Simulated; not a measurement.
# Si2H6: geometry relaxation

Si2H6, computed with RKS PBE0-D4/def2-TZVP.

Figures and captions count atoms from 1; the log counts them from 0 in places.

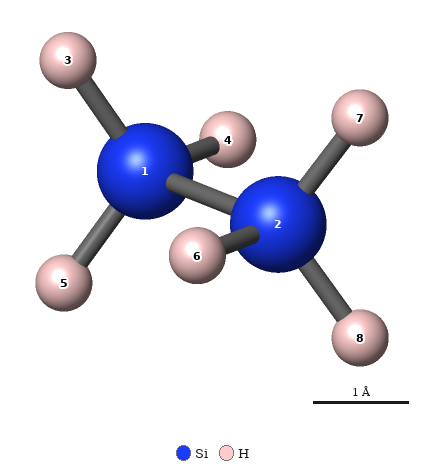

*The input geometry (ball-and-stick view, seen at a tilt; atoms are numbered from 1 in the order of the input).*

Bond lengths as drawn: H–Si 1.48 to 1.52 Å and Si–Si 2.34 Å.

### Input
```yaml
crystal:
  periodic: [false, false, false]
  atoms:
    - {symbol: Si, position_ang: [0.712707, -0.072197, 2.801612]}
    - {symbol: Si, position_ang: [-0.498090, 0.011120, 0.796857]}
    - {symbol: H, position_ang: [2.021600, 0.578978, 2.554973]}
    - {symbol: H, position_ang: [-0.073070, 0.661360, 3.821064]}
    - {symbol: H, position_ang: [0.881320, -1.499130, 3.163281]}
    - {symbol: H, position_ang: [0.283273, -0.711647, -0.286948]}
    - {symbol: H, position_ang: [-0.665390, 1.385289, 0.238158]}
    - {symbol: H, position_ang: [-1.827417, -0.650022, 0.801322]}
basis:
  gaussian: {orbitals: def2-TZVP}
hamiltonian: {xc: pbe0, dispersion: d4}
relax: {f_tol: 0.005, max_steps: 200}
```

Command:
```bash
dft run in.yaml --threads 4 --pin off --events-out ev --progress --plain --max-ram 9574MiB
```

### The program's output
```
Functional definition: PBE0
  name "PBE0"
  cite "Adamo & Barone, J. Chem. Phys. 110, 6158 (1999) doi:10.1063/1.478522"
  cite "Perdew, Burke & Ernzerhof, Phys. Rev. Lett. 77, 3865 (1996) doi:10.1103/PhysRevLett.77.3865"
  parent pbe
  parameter a = 0.25
  parameter kappa = 0.804
  parameter beta = 0.06672455060314922
  exchange = (1 - a)*pbe_x(kappa = kappa, mu = beta*pi^2/3) + a*exact_x
  correlation = pbe_c(beta = beta)
800 factors; their error is unknown
mean field evaluation 1: about -15845.6687 eV, gradient 1.1e1 eV
mean field evaluation 2: about -15846.0314 eV, gradient 4.8e0 eV
mean field evaluation 4: about -15846.1005 eV, gradient 2.0e-1 eV
mean field evaluation 8: about -15846.1661 eV, gradient 1.5e-2 eV
mean field -15846.16610488 eV, -582.3358634371 hartree, gradient 5.2e-5 eV, S^2 0.000000; 0 other end points of the search recorded, 0 dependent functions left out
the calculation of the forces begins
reference -15846.16613830 eV, -582.3358646653 hartree; 17, 17 occupied and 93, 93 virtual orbitals, 800 factors
relax step   1: F+E_penalty+E_count = -15846.27545546 eV  Δ(F+E_penalty+E_count) = +0.000e0 eV  max|allowed force component| = 9.296e-1 eV/Å  Δτ_max = 0.0000 Å  (21 SCF iters, accepted)
these checks for a lower state are left out or cut short: starts, cluster_reference, orbital_swaps, neighbouring_geometries, increment
800 factors; their error is unknown
mean field evaluation 16: about -15846.1507 eV, gradient 4.3e-2 eV
mean field -15846.21666436 eV, -582.3377214639 hartree, gradient 1.2e-5 eV, S^2 0.000000; 0 other end points of the search recorded, 0 dependent functions left out
the calculation of the forces begins
reference -15846.21669782 eV, -582.3377226935 hartree; 17, 17 occupied and 93, 93 virtual orbitals, 800 factors
relax step   2: F+E_penalty+E_count = -15846.32604000 eV  Δ(F+E_penalty+E_count) = -5.058e-2 eV  max|allowed force component| = 1.895e-1 eV/Å  Δτ_max = 0.0959 Å  (24 SCF iters, accepted)
these checks for a lower state are left out or cut short: starts, cluster_reference, orbital_swaps, neighbouring_geometries, increment
800 factors; their error is unknown
mean field -15846.23057510 eV, -582.3382326741 hartree, gradient 6.5e-5 eV, S^2 0.000000; 0 other end points of the search recorded, 0 dependent functions left out
the calculation of the forces begins
reference -15846.23060859 eV, -582.3382339050 hartree; 17, 17 occupied and 93, 93 virtual orbitals, 800 factors
relax step   3: F+E_penalty+E_count = -15846.34001265 eV  Δ(F+E_penalty+E_count) = -1.397e-2 eV  max|allowed force component| = 5.157e-3 eV/Å  Δτ_max = 0.0679 Å  (21 SCF iters, accepted)
these checks for a lower state are left out or cut short: starts, cluster_reference, orbital_swaps, neighbouring_geometries, increment
800 factors; their error is unknown
mean field evaluation 32: about -15846.2306 eV, gradient 1.3e-5 eV
mean field -15846.23060997 eV, -582.3382339556 hartree, gradient 1.3e-5 eV, S^2 0.000000; 0 other end points of the search recorded, 0 dependent functions left out
the calculation of the forces begins
reference -15846.23064347 eV, -582.3382351865 hartree; 17, 17 occupied and 93, 93 virtual orbitals, 800 factors
relax step   4: F+E_penalty+E_count = -15846.34006011 eV  Δ(F+E_penalty+E_count) = -4.746e-5 eV  max|allowed force component| = 1.392e-3 eV/Å  Δτ_max = 0.0067 Å  (19 SCF iters, accepted)
```

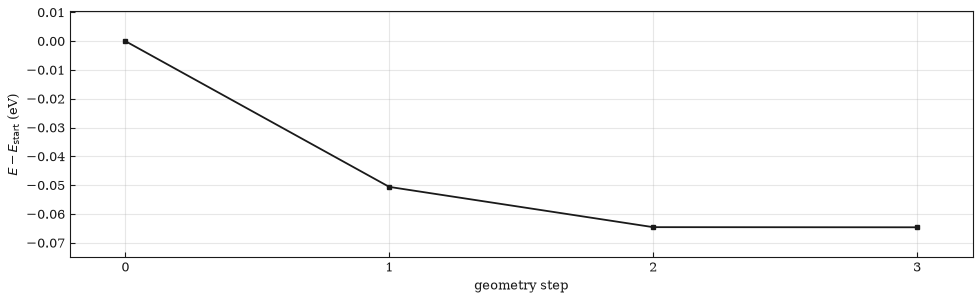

*Progress of the relaxation, step by step (the first geometry is step 0 here and step 1 in the log).*

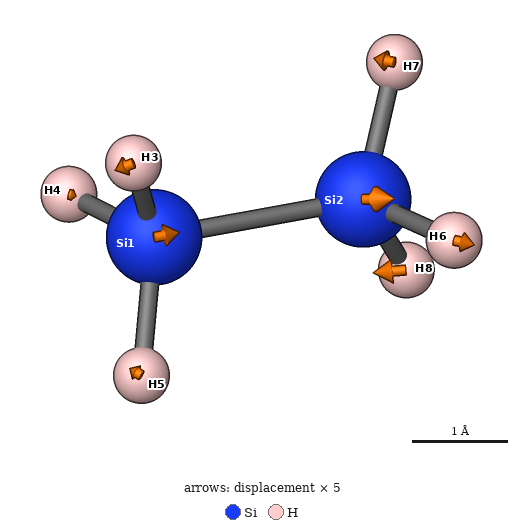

*The starting structure with the displacements as orange arrows, magnified 5 times (ball-and-stick view, seen at a tilt). The two geometries are laid on each other by the best rigid fit.*

The atom that moves furthest after the best rigid fit is Si2 (0.079 Å). By element the largest moves are Si 0.079 Å, H 0.073 Å. Distances before and after: Si2–H6 1.519 → 1.488 Å, Si2–H7 1.493 → 1.488 Å, Si1–Si2 2.344 → 2.338 Å, Si1–H3 1.483 → 1.488 Å. Among the angles that change: Si1–Si2–H8 116.4° → 110.3°, H6–Si2–H7 103.2° → 108.7°, H6–Si2–H8 104.5° → 108.7°. Over 3 geometry steps the energy falls by 0.065 eV. The largest force component goes from 0.93 to 0.0014 eV/Å. (Atoms are counted from 1 in the order of the input.)

```
800 factors; their error is unknown
mean field -15846.23060997 eV, -582.3382339556 hartree, gradient 1.3e-5 eV, S^2 0.000000; 1 other end points of the search recorded, 0 dependent functions left out
the calculation of the forces begins
reference -15846.23064347 eV, -582.3382351865 hartree; 17, 17 occupied and 93, 93 virtual orbitals, 800 factors
Total energy: -15846.34009360 eV, -582.3422574048 hartree
Atom 0 at     0.685407    -0.069516     2.750389 Å, force     0.000458     0.000045     0.001097 eV/Å
Atom 1 at    -0.477254    -0.004362     0.722526 Å, force     0.000092    -0.000124    -0.001392 eV/Å
Atom 2 at     2.019087     0.572059     2.599920 Å, force     0.000312     0.000023     0.000246 eV/Å
Atom 3 at    -0.074404     0.654016     3.804984 Å, force    -0.000299     0.000107    -0.000550 eV/Å
Atom 4 at     0.881564    -1.478054     3.186863 Å, force    -0.000163    -0.000131     0.000176 eV/Å
Atom 5 at     0.282833    -0.731077    -0.329690 Å, force    -0.000343     0.000125    -0.000539 eV/Å
Atom 6 at    -0.669919     1.403837     0.283407 Å, force    -0.000116     0.000099     0.000350 eV/Å
Atom 7 at    -1.812381    -0.643151     0.871921 Å, force     0.000060    -0.000143     0.000612 eV/Å
Dipole moment:    -0.000248     0.000078     0.000141 e Å
```

### Trajectory as extended XYZ (Å, eV, eV/Å), 4 frames, from step=1 to step=4
```
8
Properties=species:S:1:pos:R:3:forces:R:3 step=1 energy=-15846.27546
Si    0.7127   -0.0722    2.8016   -0.4000   0.0739  -0.4400
Si   -0.4981    0.0111    0.7969    0.3800  -0.2321  -0.9296
H     2.0216    0.5790    2.5550    0.0729  -0.0006   0.1167
H    -0.0731    0.6614    3.8211    0.1086  -0.0059   0.2075
H     0.8813   -1.4991    3.1633    0.0757  -0.0204   0.1435
H     0.2833   -0.7116   -0.2869   -0.1361   0.1379   0.4049
H    -0.6654    1.3853    0.2382   -0.0290   0.0302   0.2530
H    -1.8274   -0.6500    0.8013   -0.0721   0.0171   0.2440
8
Properties=species:S:1:pos:R:3:forces:R:3 step=2 energy=-15846.32604
Si    0.6567   -0.0614    2.7518    0.1310  -0.0213   0.0673
Si   -0.4778   -0.0074    0.7050   -0.1123   0.0544   0.0634
H     1.9884    0.5729    2.5695    0.0497   0.0175   0.0048
H    -0.0336    0.6476    3.8671   -0.0776   0.0024  -0.1422
H     0.8735   -1.4686    3.1801   -0.0074  -0.0396  -0.0159
H     0.3157   -0.7499   -0.3281   -0.1331   0.1285   0.1384
H    -0.6672    1.4162    0.2816    0.0268  -0.1895  -0.0227
H    -1.8207   -0.6456    0.8633    0.1229   0.0477  -0.0931
8
Properties=species:S:1:pos:R:3:forces:R:3 step=3 energy=-15846.34001
Si    0.6839   -0.0690    2.7513    0.0043  -0.0010   0.0013
Si   -0.4785   -0.0040    0.7230   -0.0001  -0.0007  -0.0027
H     2.0172    0.5724    2.5967    0.0012  -0.0002   0.0014
H    -0.0707    0.6532    3.8105   -0.0045   0.0011  -0.0052
H     0.8817   -1.4779    3.1859   -0.0003  -0.0006  -0.0004
H     0.2852   -0.7315   -0.3262   -0.0011   0.0004   0.0001
H    -0.6698    1.4035    0.2813    0.0001   0.0014   0.0020
H    -1.8140   -0.6429    0.8678    0.0004  -0.0004   0.0035
8
Properties=species:S:1:pos:R:3:forces:R:3 step=4 energy=-15846.34006
Si    0.6854   -0.0695    2.7504    0.0005   0.0000   0.0011
Si   -0.4773   -0.0044    0.7225    0.0001  -0.0001  -0.0014
H     2.0191    0.5721    2.5999    0.0003   0.0000   0.0002
H    -0.0744    0.6540    3.8050   -0.0003   0.0001  -0.0006
H     0.8816   -1.4781    3.1869   -0.0002  -0.0001   0.0002
H     0.2828   -0.7311   -0.3297   -0.0003   0.0001  -0.0005
H    -0.6699    1.4038    0.2834   -0.0001   0.0001   0.0003
H    -1.8124   -0.6432    0.8719    0.0001  -0.0001   0.0006
```

### Summary

```csv
quantity,value
outcome,converged
total energy,−15846.3401 eV
mean-field energy,−15846.2306 eV
dispersion energy,−0.1095 eV
SCF solution under orbital rotations,stable
largest force (length of the vector) at the end,0.001 eV/Å
dipole moment,0.00 D
hardware,"4 threads of Arm Neoverse V1, 23 GiB of memory available, shared host"
wall time,3.6 s (CPU time 13 s)
peak memory,0.69 GiB
```
